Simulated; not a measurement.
# Single-point calculation of CuSn

CuSn (P6₃/mmc, 4 atoms in the cell), computed with DFT, r2SCAN, plane waves, PAW, no spin polarisation.

The structure derives from an entry of the Crystallography Open Database. Figures and captions count atoms from 1; the log counts them from 0 in places.

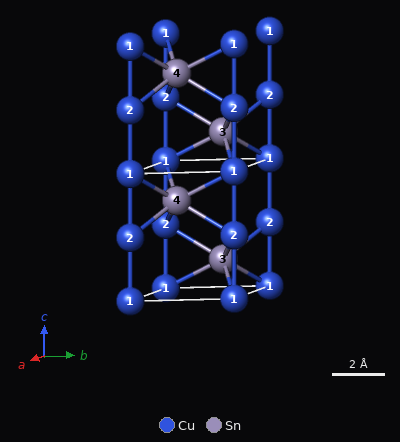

Figure 1. The structure (ball-and-stick view of the cell of the calculation, repeated 1 × 1 × 2, seen slightly off an axis; atoms are numbered from 1 in the order of the input).

Input file
```yaml
crystal:
  lattice:
    - [4.1338332519, 0.0, 0.0]
    - [-2.066916626, 3.5800046111, 0.0]
    - [0.0, 0.0, 5.0230966195]
  atoms:
    - { symbol: Cu, position: [0.0, 0.0, 0.0] }
    - { symbol: Cu, position: [0.0, 0.0, 0.5] }
    - { symbol: Sn, position: [0.3333333333, 0.6666666667, 0.25] }
    - { symbol: Sn, position: [0.6666666667, 0.3333333333, 0.75] }
basis:
  ecutwfc: 500
kpoints:
  mp_grid: { grid: [4, 4, 3] }
hamiltonian:
  xc: r2scan
scf:
  occupations: { method: gaussian, width: 0.1 }
  n_extra_bands: 4
output:
  forces: true
  eigenvalues: true
  stress: true
```

Run as:
```bash
dft run input.yaml --threads 1 --pin off --max-ram 2560MiB --backend cpu --events-out ev --progress --plain --runs-dir out
```

The program's output
```
scf.n_extra_bands = 4 over 33 filled bands (N_el = 66.0): the run solves 37 bands
Engine: dft, x86_64-unknown-linux-gnu
Pseudopotentials: kind: paw
Pseudopotential: Cu, paw, valence charge 19, recommended cutoff 500 eV (meta_gga), Cu.paw
Pseudopotential: Sn, paw, valence charge 14, recommended cutoff 500 eV (meta_gga), Sn.paw
Functional definition: r2SCAN
  parameter k0 = 0.174
  parameter k1 = 0.065
  parameter a1 = 4.9479
  exchange = r2scan_x(k0 = k0, k1 = k1, a1 = a1)
  correlation = r2scan_c
Crystal: 4 atoms, lattice volume = 74.338 Å³
Basis set: ecut = 500 eV, 1873 PW (Γ), exchange–correlation on 128×128×160 points (64 copies of the dense FFT grid, shifted against one another)
Bands: 37, of which v1, the nominal top of the filled ones, is band 33 counted from 1 (32 counted from 0)
Symmetry: 24 space group operations
Space group: P63/mmc (ITA 194), of the structure as read, at distance tolerance 4.2e-5 Å
k-points: 8 of 48
Non-local potential: Cu, projectors of the file, l = 0: 3, l = 1: 2, l = 2: 3, l = 3: 1
Non-local potential: Sn, projectors of the file, l = 0: 2, l = 1: 2, l = 2: 2, l = 3: 2
PAW form: soft (Blöchl's): semilocal exchange-correlation on the pseudo side does not see the compensation charge
PAW frozen core: Cu, regenerated for the run's functional (the file was generated under x = pbe(κ = 0.804, μ = 0.2195149727645171), c = pbe(β = 0.06672455060314922))
PAW frozen core: Sn, regenerated for the run's functional (the file was generated under x = pbe(κ = 0.804, μ = 0.2195149727645171), c = pbe(β = 0.06672455060314922))
PAW one-centre angular grid: Cu, 590 points (default); XC on 160 Gauss nodes
PAW one-centre angular grid: Sn, 590 points (default); XC on 249 of its mesh's 2787 points in the sphere
Initial density: superposition of atomic densities (neutral atoms: chi_scale 0, normalization atom), corrected by the library's trained network
Initial wavefunctions: pseudopotential atomic-orbital guess
Functional: x = r2scan, c = r2scan; τ floored in thin density (d = 2e-4 eV/Å³)
SCF iter   1: F=—  HF=-25339.832318 eV  |F-HF|=—  |Δ(HF+E_count)|=         —  Δρ=2.76e-2  dr2=3.62e-1  dr2_τ=4.32e-3  ethr=1.77e-3  ⟨swp⟩=5.9  Hψ=1129  notcnv=0
preconditioner: auto → LDOS  [insulator: Δε(μ)=0.512 eV  Ē_g=14.389 eV  σ=0.100 eV  W_gap=0.58  n_scr=22 (ndim 8)  ℏωp=30.5 eV  f_vac=0.011  D(μ)=2.76/eV (n_scr^D=22)  ε∞_Penn≈5.5  β→1.0]
SCF iter   2: F=—  HF=-25340.032637 eV  |F-HF|=—  |Δ(HF+E_count)|=   2.00e-1  Δρ=5.33e-2  dr2=1.19e0  dr2_τ=5.92e-3  ethr=5.48e-4  ⟨swp⟩=2.4  Hψ=660  notcnv=0  defer=4  recentre
SCF iter   3: F=—  HF=-25339.810235 eV  |F-HF|=—  |Δ(HF+E_count)|=   2.22e-1  Δρ=1.07e-2  dr2=6.35e-2  dr2_τ=3.26e-4  ethr=5.48e-4  ⟨swp⟩=2.1  Hψ=653  notcnv=0  defer=4
SCF iter   4: F=—  HF=-25339.799141 eV  |F-HF|=—  |Δ(HF+E_count)|=   1.11e-2  Δρ=1.71e-3  dr2=2.57e-3  dr2_τ=1.83e-5  ethr=9.62e-5  ⟨swp⟩=2.0  Hψ=436  notcnv=0  defer=4
SCF iter   5: F=—  HF=-25339.799334 eV  |F-HF|=—  |Δ(HF+E_count)|=   1.93e-4  Δρ=4.05e-4  dr2=1.30e-4  dr2_τ=2.62e-6  ethr=3.90e-6  ⟨swp⟩=2.0  Hψ=373  notcnv=0  defer=4
SCF iter   6: F=—  HF=-25339.799410 eV  |F-HF|=—  |Δ(HF+E_count)|=   7.65e-5  Δρ=7.26e-5  dr2=2.40e-6  dr2_τ=5.04e-8  ethr=1.97e-7  ⟨swp⟩=2.0  Hψ=479  notcnv=0  defer=4
SCF iter   7: F=—  HF=-25339.799412 eV  |F-HF|=—  |Δ(HF+E_count)|=   2.01e-6  Δρ=1.70e-5  dr2=2.44e-7  dr2_τ=5.15e-9  ethr=3.63e-9  ⟨swp⟩=2.0  Hψ=486  notcnv=0  defer=4
SCF iter   8: F=-25339.799412 eV  HF=-25339.799412 eV  |F-HF|=1.72e-8  |Δ(HF+E_count)|=   2.54e-7  Δρ=5.92e-6  dr2=1.60e-8  dr2_τ=2.03e-10  ethr=1.52e-10  ⟨swp⟩=6.6  Hψ=1148  notcnv=0
SCF 1 converged in 8 iterations: F = -25339.799412 eV  dr2 = 1.60e-8
  greatest PAW one-centre occupation: 1.000 electrons in one spin orbital (limit 2), on the Cu atom at site 0 (counted from 0), in its partial waves of l = 0
SCF converged after 8 iterations
Free energy (F): -25339.799412 eV
Harris-Foulkes:  -25339.799412 eV  (|F-HF|=1.72e-8)
Internal energy: -25339.785607 eV  (E = F + TS)
E sigma→0 (E₀):  -25339.792509 eV
Entropy (-TS):   -0.013806 eV (-3.451 meV/atom)
Fermi energy:    13.308155 eV
--- Per-component energies (eV) ---
  E_band       = -1031.690858
  E_kinetic    = 973.807926
  E_local      = -11647.015937  (includes V_loc(G=0)·N_el)
  E_nonlocal   = 725.150105
  E_hartree    = 5529.223895
  E_xc         = -916.775569
  E_vxc        = -458.893858  (∫ρ·V_xc dr)
  E_paw        = -11677.746299  (= ΣΔE_a)
  E_vpaw       = -1714.705613  (= ΣTr[D̂ρ^β])
  E_aug_tail   = 0.000296  (compensation charges beyond the density's cutoff)
  E_vtau       = 31.524416  (kinetic-family band-sum trace: ∫τ·v_τ [+ j·A + Jᵃ·Aᵃ] dr)
  E_ewald      = -8327.298446
  E_core_change = 0.868424  (= ΣΔE_core)
  E_smearing   = -0.013806  (= −TS)
  E_closure    = 0.000000  (closes the sum)
  Σ components = -25339.799412   (vs F -25339.799412, Δ=0.00e0)
--- Forces (eV/Å), atoms counted from 1 ---
  atom   1  Cu     0.00000000    -0.00000000     0.00000000
  atom   2  Cu    -0.00000000    -0.00000000     0.00000000
  atom   3  Sn    -0.00000000     0.00000000     0.00000000
  atom   4  Sn     0.00000000    -0.00000000     0.00000000
  max |Σ_I F_I| component: 6.31e-30 eV/Å
--- Stress (GPa, compression-positive) ---
        0.965413       0.000000       0.000000
       -0.000000       0.965413       0.000000
        0.000000       0.000000      -2.216852
  P = ⅓ Tr σ = -0.0953 GPa (-0.953 kbar)
--- Band table (eV; the first three rows and the last of 8) ---
  k-point 0: bands = ["-103.8019", "-103.7959", "-59.6370", "-59.6302", "-59.6302", "-59.6237", "-59.6237", "-59.5660", "-8.9307", "-8.9307", "-8.9015", "-8.8452", "-8.8421", "-8.8421", "-8.8354", "-8.8354", "-8.8109", "-8.8109", "1.6822", "7.4253", "7.9431", "8.7915", "8.7974", "8.7974", "9.3791", "9.3791", "9.8448", "9.8448", "10.3823", "10.3823", "11.9131", "14.4377", "14.4377", "15.6779", "15.6779", "17.1738", "17.6511"]
  k-point 1: bands = ["-103.8004", "-103.7974", "-59.6286", "-59.6286", "-59.6254", "-59.6254", "-59.6193", "-59.5838", "-8.9227", "-8.9227", "-8.8856", "-8.8815", "-8.8815", "-8.8574", "-8.8189", "-8.8189", "-8.7968", "-8.7968", "2.3970", "4.4930", "9.0601", "9.0601", "9.1642", "9.5644", "9.5644", "9.6082", "9.6082", "9.6941", "10.0158", "10.0158", "13.5408", "15.1618", "15.1618", "15.8034", "15.8034", "17.1490", "17.9517"]
  k-point 2: bands = ["-103.8019", "-103.7959", "-59.6369", "-59.6302", "-59.6302", "-59.6238", "-59.6238", "-59.5660", "-8.9406", "-8.9259", "-8.9003", "-8.8671", "-8.8347", "-8.8278", "-8.8276", "-8.8171", "-8.8170", "-8.8025", "2.4673", "6.8030", "8.6070", "8.7019", "8.8863", "9.1006", "9.4093", "9.7354", "9.7358", "9.8951", "10.3693", "10.3840", "10.8042", "11.8238", "12.3151", "14.2241", "16.7292", "17.8451", "18.1025"]
  k-point 7: bands = ["-103.8004", "-103.7974", "-59.6287", "-59.6286", "-59.6254", "-59.6254", "-59.6192", "-59.5838", "-8.9259", "-8.9073", "-8.8982", "-8.8597", "-8.8461", "-8.8432", "-8.8220", "-8.8220", "-8.8066", "-8.8066", "4.5533", "5.7370", "8.0351", "8.2874", "8.8057", "9.2888", "9.4076", "9.6752", "9.7934", "9.8466", "9.9604", "10.0464", "10.4174", "10.8007", "11.6068", "12.1261", "16.4788", "18.4251", "19.6801"]
```

Results in brief

| quantity | value |
| --- | --- |
| outcome | converged |
| space group (tolerance 0.01 Å) | P6₃/mmc (194) |
| electrons treated | 66 |
| free energy | −25339.7994 eV |
| Fermi energy | 13.308 eV |
| gap on the k-point mesh | none (metallic) |
| pressure | −0.10 GPa |
| largest force (length of the vector) | under 0.001 eV/Å |
| hardware | 1 thread of Intel Xeon (Granite Rapids), 192 GiB of memory available, shared host |
| wall time | 2.5 s |
| peak memory | 0.55 GiB |

Settings chosen away from the usual ones: scf.n_extra_bands set to 4; kpoints.mp_grid.grid set to [4, 4, 3] (from [12, 12, 10]). These settings are looser than, or depart from, a standard set-up, so the numbers are not reference values for this system.
